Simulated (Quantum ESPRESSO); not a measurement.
# Energy along a hop: V_Li in Li₂S

A Li vacancy in Li₂S (Fm3̄m), in a supercell of 81 atoms with charge −1. A path for a Li atom between two relaxed sites was found by the nudged elastic band method with three images, the highest of which climbs to the saddle (PBEsol, Quantum ESPRESSO). Points are images; the line only guides the eye.

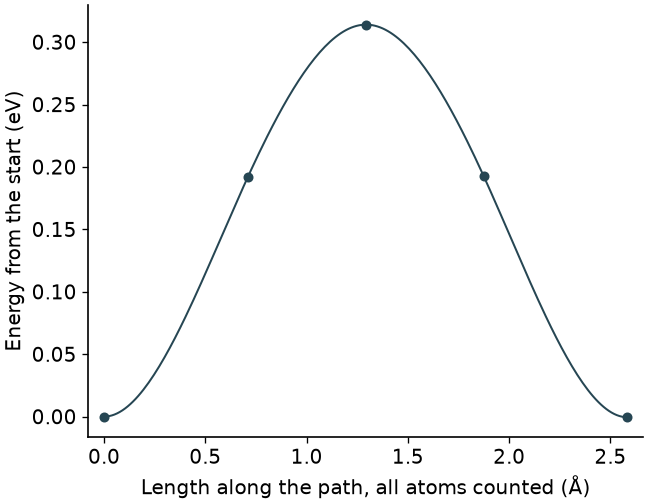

The barrier is 0.31 eV, the same both ways to within 0.01 eV. With an assumed attempt frequency of 10¹³ per second, that means about 6.8 × 10⁹ hops per second at 500 K. Charged cells stand in a uniform background.

Unless a measurement is named, the values are calculated.

The run (Quantum ESPRESSO's neb.x, nudged elastic band, PBEsol, Li53S27, 80 atoms, charge -1, cutoff 544.2 eV) took 41 min on 4 MPI ranks of Arm Neoverse V1, shared host.

[This study's Quantum ESPRESSO runs used version 7.5.]
